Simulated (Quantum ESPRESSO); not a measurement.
# Density of states and valence spectrum of Li₂O

Li₂O (space group Fm3̄m, No. 225); a = 4.610 Å. A PBE calculation by Quantum ESPRESSO (a plane-wave cutoff of 544 eV and 10 × 10 × 10 k-points). Each shell's density of states is weighted with its atomic cross section and broadened (Gaussian of 0.35 eV, Lorentzian of 0.05 eV growing by 0.08 eV per eV of depth).

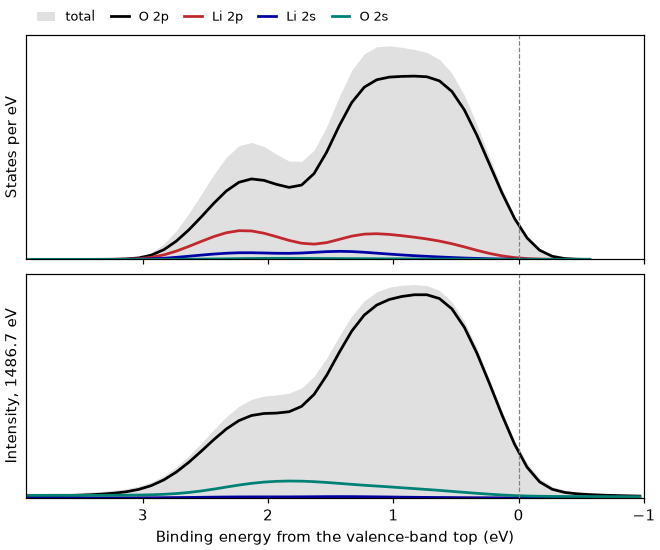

Of the filled states in the plot 82 % are O 2p, but they give 93 % of the intensity that these states yield at 1486.7 eV, since their cross section per electron is the larger one. In the plot the spectrum has its maximum at 0.8 eV (O 2p, 95 %). Another strong line lies outside the plot: O 2s at 15.2 eV.

Measured spectra hold satellites and a background too, and their peaks are shifted by self-energy effects.

Measured cost of this study's runs, whether or not they are used above (PBE, Li2O, 3 atoms, k-mesh 10×10×10, cutoff 544.2 eV), all on 4 MPI ranks of Arm Neoverse V1, shared host:

| program | run | wall time |
| --- | --- | --- |
| Quantum ESPRESSO's pw.x | SCF | 2.6 s |
| Quantum ESPRESSO's projwfc.x | projections | 1.2 s |

Each time is that of one step. Some steps read the files of earlier runs, which need not all be listed here.

[This study's Quantum ESPRESSO runs used version 7.5.]
